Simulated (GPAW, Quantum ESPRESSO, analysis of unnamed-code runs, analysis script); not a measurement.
# AlP (F-43m):C_Al, transition levels from a 54-atom cell (Quantum ESPRESSO)

At which Fermi levels does C_Al in AlP (F-43m) change its charge? Model: a cell of 54 host atoms with 1 Al taken out and 1 C put in.

Program: Quantum ESPRESSO 7.5. Level of theory: Quantum ESPRESSO plane-wave DFT, PBEsol, GBRV 1.5 PBEsol potentials. Results are calculated unless marked as measured.

## (1) Set-up

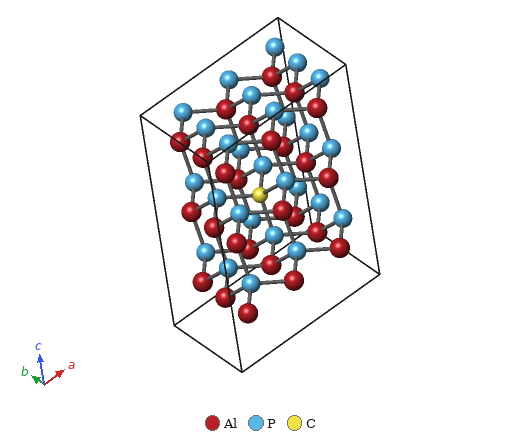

The cell as given, slightly off an axis (aluminium red, phosphorus blue, carbon yellow).

The cell holds 54 atoms: 26 Al, 27 P and 1 C. Cell: a = 11.598 Å, b = 11.598 Å, c = 11.598 Å, α = 60.0°, β = 60.0°, γ = 60.0°. It derives from AlP (space group F-43m). Nearest the centre at fractional (0.333, 0.667, 0.667): C35 at 0.00 Å, P30 at 2.37 Å, P34 at 2.37 Å, P18 at 2.37 Å, P36 at 2.37 Å, Al47 at 3.87 Å, Al51 at 3.87 Å, Al53 at 3.87 Å.

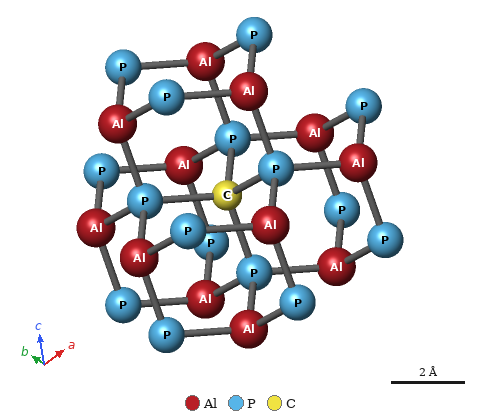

The atoms within 5 Å of the centre.

As a file:

```
CELL_PARAMETERS angstrom
0.00000 8.20136 8.20136
8.20136 0.00000 8.20136
8.20136 8.20136 0.00000
ATOMIC_POSITIONS crystal
Al 0.00000 0.00000 0.00000
P 0.08333 0.08333 0.08333
Al 0.00000 0.00000 0.33333
P 0.08333 0.08333 0.41667
Al 0.00000 0.00000 0.66667
P 0.08333 0.08333 0.75000
Al 0.00000 0.33333 0.00000
P 0.08333 0.41667 0.08333
Al 0.00000 0.33333 0.33333
P 0.08333 0.41667 0.41667
Al 0.00000 0.33333 0.66667
P 0.08333 0.41667 0.75000
Al 0.00000 0.66667 0.00000
P 0.08333 0.75000 0.08333
Al 0.00000 0.66667 0.33333
P 0.08333 0.75000 0.41667
Al 0.00000 0.66667 0.66667
P 0.08333 0.75000 0.75000
Al 0.33333 0.00000 0.00000
P 0.41667 0.08333 0.08333
Al 0.33333 0.00000 0.33333
P 0.41667 0.08333 0.41667
Al 0.33333 0.00000 0.66667
P 0.41667 0.08333 0.75000
Al 0.33333 0.33333 0.00000
P 0.41667 0.41667 0.08333
Al 0.33333 0.33333 0.33333
P 0.41667 0.41667 0.41667
Al 0.33333 0.33333 0.66667
P 0.41667 0.41667 0.75000
Al 0.33333 0.66667 0.00000
P 0.41667 0.75000 0.08333
Al 0.33333 0.66667 0.33333
P 0.41667 0.75000 0.41667
C 0.33333 0.66667 0.66667
P 0.41667 0.75000 0.75000
Al 0.66667 0.00000 0.00000
P 0.75000 0.08333 0.08333
Al 0.66667 0.00000 0.33333
P 0.75000 0.08333 0.41667
Al 0.66667 0.00000 0.66667
P 0.75000 0.08333 0.75000
Al 0.66667 0.33333 0.00000
P 0.75000 0.41667 0.08333
Al 0.66667 0.33333 0.33333
P 0.75000 0.41667 0.41667
Al 0.66667 0.33333 0.66667
P 0.75000 0.41667 0.75000
Al 0.66667 0.66667 0.00000
P 0.75000 0.75000 0.08333
Al 0.66667 0.66667 0.33333
P 0.75000 0.75000 0.41667
Al 0.66667 0.66667 0.66667
P 0.75000 0.75000 0.75000
```

Known beforehand: the electronic dielectric constant, 8.58, and the static one, 10.80, from a response run on this crystal (DFPT, PBEsol, ph.x of Quantum ESPRESSO) at that run's own cell.

The cell's shortest repeat is 11.6 Å.

## (2) Quantum ESPRESSO: the charge states

Each charge needs its own total energy at its own relaxed structure. The first state starts from small random displacements of the atoms near the defect, and the others from the structure of a charge already relaxed. A uniform background keeps charged cells neutral.

Method: Quantum ESPRESSO plane-wave DFT, PBEsol, GBRV 1.5 PBEsol potentials. One state in full; the table below says how the others differ.

pw.in reads:

```
&CONTROL
  calculation = 'relax'
  prefix = 'pwscf'
  outdir = './tmp'
  pseudo_dir = './pseudo'
  tprnfor = .true.
  disk_io = 'low'
  nstep = 70
  forc_conv_thr = 0.00097
  etot_conv_thr = 0.0001
/
&SYSTEM
  ibrav = 0
  nat = 54
  ntyp = 3
  ecutwfc = 40
  ecutrho = 324
  nbnd = 112
  occupations = 'fixed'
  tot_charge = 1
  nosym = .true.
/
&ELECTRONS
  conv_thr = 5d-08
  electron_maxstep = 100
  mixing_beta = 0.5
/
&IONS
  ion_dynamics = 'bfgs'
/
ATOMIC_SPECIES
Al    26.9815 al_pbesol_v1.uspp.F.UPF
P     30.9738 p_pbesol_v1.5.uspp.F.UPF
C     12.0110 c_pbesol_v1.2.uspp.F.UPF
CELL_PARAMETERS angstrom
   0.0000000000    8.2013631476    8.2013631476
   8.2013631476    0.0000000000    8.2013631476
   8.2013631476    8.2013631476    0.0000000000
ATOMIC_POSITIONS crystal
Al     0.0000000000    0.0000000000    0.0000000000
P      0.0833333334    0.0833333334    0.0833333334
[... 14 atom lines left out ...]
Al     0.0000000000    0.6666666667    0.6666666667
P      0.0825724100    0.7514853966    0.7455073849
[... 4 atom lines left out ...]
Al     0.3333333333    0.0000000000    0.6666666667
[... 5 atom lines left out ...]
Al     0.3333333333    0.3333333333    0.6666666667
P      0.4131888600    0.4208308010    0.7477207041
[... 2 atom lines left out ...]
Al     0.3333333333    0.6666666667    0.3333333333
P      0.4150623933    0.7494972894    0.4137125542
C      0.3314999888    0.6640129404    0.6717996288
P      0.4118789110    0.7521244586    0.7495730430
[... 10 atom lines left out ...]
Al     0.6666666667    0.3333333333    0.6666666667
[... 3 atom lines left out ...]
Al     0.6666666667    0.6666666667    0.3333333333
[... 1 atom line left out ...]
Al     0.6666666667    0.6666666667    0.6666666667
P      0.7500000000    0.7500000000    0.7500000000
K_POINTS crystal
1
0.25 0.25 0.25 1.0
```

pp_potential.in reads:

```
&INPUTPP
  prefix = 'pwscf'
  outdir = './tmp'
  filplot = 'potential.dat'
  plot_num = 11
/
&PLOT
  nfile = 1
  filepp(1) = 'potential.dat'
  iflag = 3
  output_format = 6
  fileout = 'potential.cube'
/
```

Launch:

```sh
> OMP_NUM_THREADS=1 mpirun -n 4 pw.x -in pw.in > pw.out
> OMP_NUM_THREADS=1 mpirun -n 4 pp.x -in pp_potential.in > pp_potential.out
```

Output:

```text
[shortened: banners, details of potentials and solvers, and blank lines are left out]
     bravais-lattice index     =            0
     lattice parameter (alat)  =      21.9179  a.u.
     unit-cell volume          =    7445.3432 (a.u.)^3
     number of atoms/cell      =           54
     number of atomic types    =            3
     number of electrons       =       216.00
     number of Kohn-Sham states=          112
     kinetic-energy cutoff     =      40.0000  Ry
     charge density cutoff     =     324.0000  Ry
     scf convergence threshold =      5.0E-08
     mixing beta               =       0.5000
     number of iterations used =            8  plain     mixing
     energy convergence thresh.=      1.0E-04
     force convergence thresh. =      9.7E-04
     Exchange-correlation= SLA  PW   PSX  PSC
                           (   1   4  10   8   0   0   0)
     nstep                     =           70
     crystal axes: (cart. coord. in units of alat)
               a(1) = (   0.000000   0.707107   0.707107 )
               a(2) = (   0.707107   0.000000   0.707107 )
               a(3) = (   0.707107   0.707107   0.000000 )
     PseudoPot. # 1 for Al read from file:
     al_pbesol_v1.uspp.F.UPF
     Pseudo is Ultrasoft + core correction, Zval =  3.0
[...]
PseudoPot. # 2 for P  read from file:
     p_pbesol_v1.5.uspp.F.UPF
     Pseudo is Ultrasoft + core correction, Zval =  5.0
[...]
PseudoPot. # 3 for C  read from file:
     c_pbesol_v1.2.uspp.F.UPF
     Pseudo is Ultrasoft + core correction, Zval =  4.0
     atomic species   valence    mass     pseudopotential
     Al                3.00    26.98150     Al( 1.00)
[...]
Total force =     0.006211     Total SCF correction =     0.000028
[...]
number of scf cycles    =  11
     number of bfgs steps    =  10
     energy             old  =    -604.6651919831 Ry
     energy             new  =    -604.6654447973 Ry
     CASE: energy            _new < energy            _old
     new trust radius        =       0.0045278235 bohr
[...]
ATOMIC_POSITIONS (crystal)
Al              -0.0008686938        0.0006951957        0.0006873582
[...]
Self-consistent Calculation
     iteration #  1     ecut=    40.00 Ry     beta= 0.50
     total energy              =    -604.66549753 Ry
     estimated scf accuracy    <       0.00002043 Ry
     iteration #  2     ecut=    40.00 Ry     beta= 0.50
[...]
total energy              =    -604.66550500 Ry
     estimated scf accuracy    <          2.0E-09 Ry
     iteration #  8     ecut=    40.00 Ry     beta= 0.50
[...]
k = 0.1768 0.1768 0.1768 ( 31782 PWs)   bands (ev):
    -8.7631  -6.3434  -5.8298  -5.6072  -5.6058  -5.4316  -5.3809  -5.3806
[...]
highest occupied, lowest unoccupied level (ev):     4.8726    5.8041
!    total energy              =    -604.66550500 Ry
     estimated scf accuracy    <          2.3E-10 Ry
[...]
convergence has been achieved in   8 iterations
     Forces acting on atoms (cartesian axes, Ry/au):
     atom    1 type  1   force =     0.00002762   -0.00000763    0.00004529
[...]
Total force =     0.004645     Total SCF correction =     0.000031
[...]
bfgs converged in  12 scf cycles and  11 bfgs steps
[...]
End of BFGS Geometry Optimization
     Final energy             =    -604.6655050019 Ry
[...]
ATOMIC_POSITIONS (crystal)
Al              -0.0008686938        0.0006951957        0.0006873582
[...]
JOB DONE.
```

Wall time 18 min (4 MPI ranks of Arm Neoverse V1, shared host); peak memory 3.7 GiB; 73 min of CPU time.

The runs, on 4 MPI ranks of Arm Neoverse V1, shared host:

```
charge  moment held (μB)                      k-points  occupations    outcome  force calls  largest force component (eV/Å)     time
    +1           no spin        one point at (¼, ¼, ¼)        fixed  converged           12                           0.020   18 min
    +1           no spin  2×2×2 shifted by half a step        fixed  converged            1                            0.10  5.4 min
     0                 1        one point at (¼, ¼, ¼)        fixed  converged            8                           0.015   23 min
     0                 1  2×2×2 shifted by half a step        fixed  converged            1                            0.14   11 min
```

## (3) Corrections and levels

A charged cell interacts with its periodic copies and the background. The energy of a point charge, screened by the host's static dielectric constant, removes the leading part. The potential at far atoms (Gaussian weight of 0.7 Å), less the host's and less the model's, gives a shift, which enters times the charge.

The host is the defect-free supercell at the same k-points; band edges come from the unit cell, dense mesh. Chemical potentials: Al (fcc), C (diamond) and P (black phosphorus), in the same program.

Quantum ESPRESSO, by state, in eV:

```
charge  moment (μB)  energy over the host, electrons at the valence top  point-charge term  shift at far sites  its spread  correction
    +1            0                                             -61.584              0.186              -0.020       0.026       0.166
     0            1                                             -60.456              0.000               0.014       0.029       0.000
```

Potentials at atomic sites for charge +1, some of the atoms:

```
atom  distance from the model charge, at the starting site (Å)  potential less the host's (eV)  point-charge model (eV)
 P36                                                     1.985                          -0.470                   -0.309
 P18                                                     2.000                          -0.482                   -0.304
Al31                                                     3.800                          -0.048                   -0.016
Al13                                                     3.802                          -0.049                   -0.016
 Al5                                                     3.806                          -0.048                   -0.015
Al33                                                     3.816                          -0.039                   -0.015
 P22                                                     4.539                          -0.032                    0.028
 P14                                                     4.541                          -0.034                    0.028
  P8                                                     4.542                          -0.025                    0.028
 P16                                                     4.548                          -0.018                    0.028
 Al1                                                     5.479                           0.029                    0.063
 Al7                                                     5.481                           0.035                    0.063
 P20                                                     5.951                           0.055                    0.052
 P54                                                     5.955                           0.054                    0.052
Al27                                                     6.692                           0.011                    0.063
Al37                                                     6.694                           0.069                    0.063
 P44                                                     7.102                           0.044                    0.077
  P2                                                     7.102                           0.045                    0.077
```

Levels between the charges obtained, the lowest state of each, in eV from the valence top:

```
 level  corrected  uncorrected
(+1/0)      0.963        1.129
```

Limit set by the element alone; other compounds of these elements are not counted. Chemical potentials from the elements' reference states: Al 0.00 eV, P -1.14 eV, C 0.00 eV. Formation energies (Al-rich), with the Fermi level at the valence top and at the conduction bottom (gap 1.45 eV):

```
charge  at valence top (eV)  at conduction bottom (eV)  correction included (eV)
    +1                 4.01                       5.46                      0.17
     0                 4.97                       4.97                      0.00
```

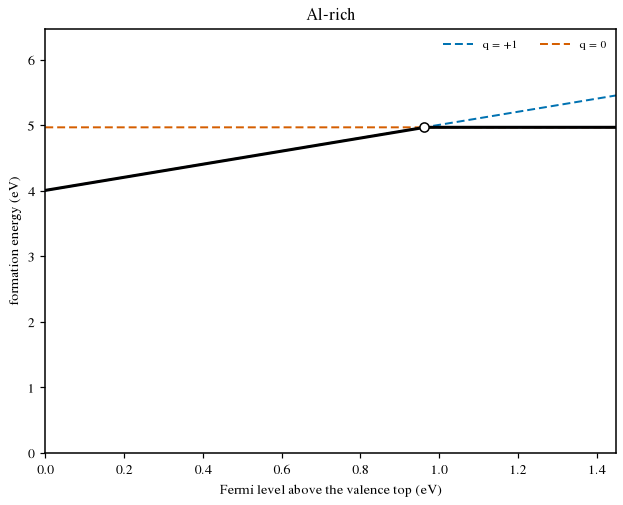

Formation energy against Fermi level; the thick line follows the lowest charge state and circles mark the transition levels.

Limit set by the element alone; other compounds of these elements are not counted. Chemical potentials from the elements' reference states: P 0.00 eV, Al -1.14 eV, C 0.00 eV. Formation energy by charge state (P-rich; gap 1.45 eV):

```
charge  at valence top (eV)  at conduction bottom (eV)  correction included (eV)
    +1                 2.87                       4.32                      0.17
     0                 3.83                       3.83                      0.00
```

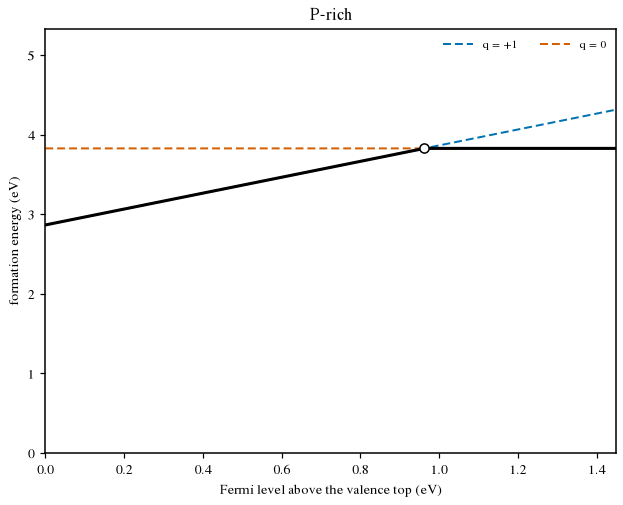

Formation energy against Fermi level; the thick line follows the lowest charge state and circles mark the transition levels.

## (4) What came out

* gap of the host: 1.45 eV
* level (plus 1/0): 0.96 eV above the valence top
* formation energy at charge plus 1, Fermi level at the valence top, the exchanged atoms from their elements: 4.01 eV
* formation energy at charge 0, Fermi level at the valence top, the exchanged atoms from their elements: 4.97 eV

**Reading.** With Quantum ESPRESSO, C_Al has (+1/0) at 0.96 eV above the valence top, in a gap of 1.45 eV (charges 0 to +1 were run). The largest correction, 0.166 eV at charge +1, is 0.186 eV from the point charge and -0.020 eV from the shift. At charge 0, the lowest that was run, an empty one-electron level stands about 0.9 eV above the valence top, so further levels may lie in the gap at charges that weren't run. At the relaxations' single k-point the defect-free supercell missed the unit cell's energy by 0.09 eV an atom, so the energies were taken again on a 2×2×2 mesh, where forces reach 0.14 eV/Å: the structures are not quite minima there. The foreign element is taken from its own standard phase; compounds that it forms with the host's elements would lower its chemical potential, for oxides and fluorides by several eV, and raise these energies as much. What this leaves open: PBEsol makes the gap too small and tends to spread out bound carriers; force components of up to 0.14 eV/Å remain in a run at the final settings.

[Logs are printed without paths, hosts, clocks, repeated set-up lines and the standing remarks that a program may print on its own settings, such as how far it seeks lower states.]

[Hosts, paths, dates, database ids (printed as entryN), source tags and the programs' standing remarks are cut or masked in the printed files.]

[Where a table of states has a column of steps, it counts the stored structures, which are thinned; the runs took as many ionic steps or more.]

[For some hosts the program warned that the k-mesh of the response run may be too coarse for force constants and the static dielectric constant; such warnings are not shown here.]
